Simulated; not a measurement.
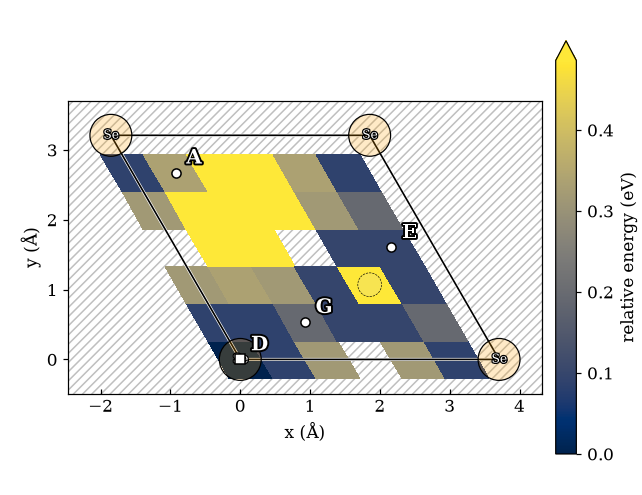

N on a two-dimensional sheet of PtSe₂ (1T type) (3 atoms of substrate and one adsorbate in a 1 × 1 cell). N is moved over the surface cell; relaxed at each place: the height of the adsorbate's atoms; substrate rigid; the origin of the map has the adsorbate above Se3. Places are given modulo a cell vector. The map is drawn in real space over the plane of the surface. Grid: 6 × 6 points; 9 points were computed and 24 follow by symmetry. At 3 points there is no value. Energies: eV, counted from the lowest grid point. Energies and slopes of some neighbouring points disagree (a jump in structure or state, or too coarse a mesh). The magnetic moment jumps between some neighbouring points. With one adsorbate in each 1 × 1 cell, its nearest image is 3.7 Å away, so neighbouring adsorbates interact. Method: DFT PBE+D3(BJ), scalar-relativistic, plane waves, PAW. Settings: cutoff 420 eV, k-mesh 9×9×1, gaussian smearing 0.05 eV, spin-polarised.

In the figure: one coloured cell a grid point, labelled circles for the atoms of the top layer and small ones for the second layer, the outline of one cell of the plane, one colour for all values above the top of the scale, hatched blanks where no value was computed, lettered points.

Question: Is D the lowest point of the computed grid?

Answer: Yes. D, at the top site over a surface Se atom, (0/6, 0/6) of the cell vectors, has the lowest energy of the grid.

Question: Rank the lettered points by energy, lowest first.

Answer: D (0.00 eV), E (0.10 eV), G (0.19 eV), A (0.34 eV).

PAW datasets: the set soft_1.

The run behind this (4 atoms in its input) needed 17 min on 2 threads of Arm Neoverse V1. The command was `dft run input.yaml --threads 2 --pin off --max-ram 6144MiB --backend cpu --events-out ev --progress --plain --runs-dir out`. The host was shared, so the time is rough. The program was a development build.
